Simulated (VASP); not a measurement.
# Bands of K₂Te along high-symmetry lines, by element

K₂Te in the cubic space group Fm3̄m, with a = 8.152 Å. Computed with LDA in VASP (8 × 8 × 8 k-points). The size of the dots shows how much of each state lies on each element, as shares of the weight projected on atoms.

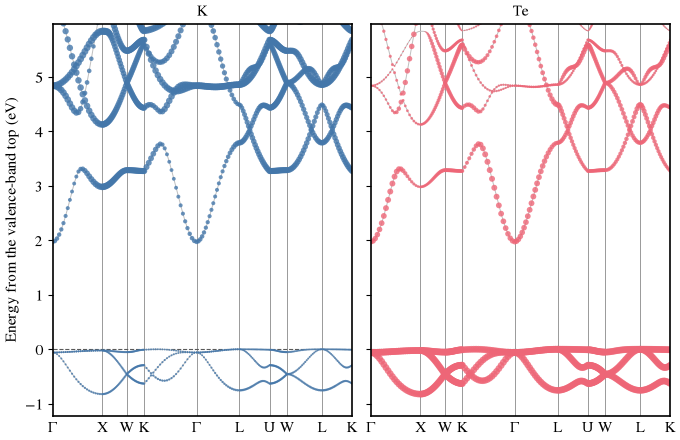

At the valence-band top, at L, 93 % of the weight lies on Te and 7 % on K. At the conduction-band bottom, at Γ, 57 % of the weight lies on Te and 43 % on K. Along this path the valence-band top lies at L and the conduction-band bottom at Γ. The gap between them is 1.97 eV and indirect; the smallest vertical gap is 2.03 eV, at Γ. LDA as a rule gives too small a gap, so the measured one is probably larger. No spin–orbit coupling is included, which for Te changes the bands noticeably.

Cost of the run (VASP, SCF and bands, LDA, K2Te, 3 atoms, k-mesh 8×8×8, cutoff 400 eV): 43 s of wall time on 4 MPI ranks of Intel Xeon 6975P-C (Granite Rapids), shared host.
